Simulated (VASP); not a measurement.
# Electron bands of BaC₂, by element

BaC₂, tetragonal, space group I4/mmm (No. 139), a = 4.407 Å and c = 7.269 Å. Calculated in VASP with the LDA functional and spin–orbit coupling (10 × 10 × 10 k-points). The size of the dots shows how much of each state lies on each element, as shares of the weight projected on atoms.

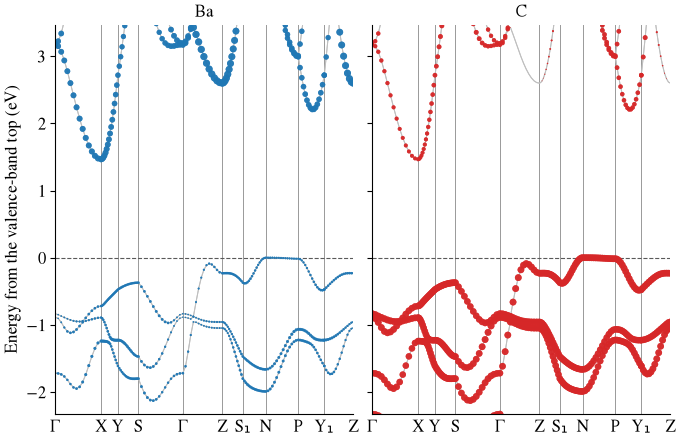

At the valence-band top, at N, 90 % of the weight lies on C and 10 % on Ba. At the conduction-band bottom, at X, 70 % of the weight lies on Ba and 30 % on C. Along this path the valence-band top lies at N and the conduction-band bottom at X. The gap between them is 1.46 eV and indirect; the smallest vertical gap is 2.19 eV, at X. Gaps from LDA tend to fall short of measured ones, often by a third or more. Whether BaC₂ takes this structure at room conditions isn't tested here.

Run time: 4.1 min on 4 MPI ranks of Intel Xeon Platinum 8259CL at 2.50GHz (Skylake/Cascade Lake), shared host (VASP, SCF and bands, LDA, spin-orbit, BaC2, 3 atoms, k-mesh 10×10×10, cutoff 520 eV).
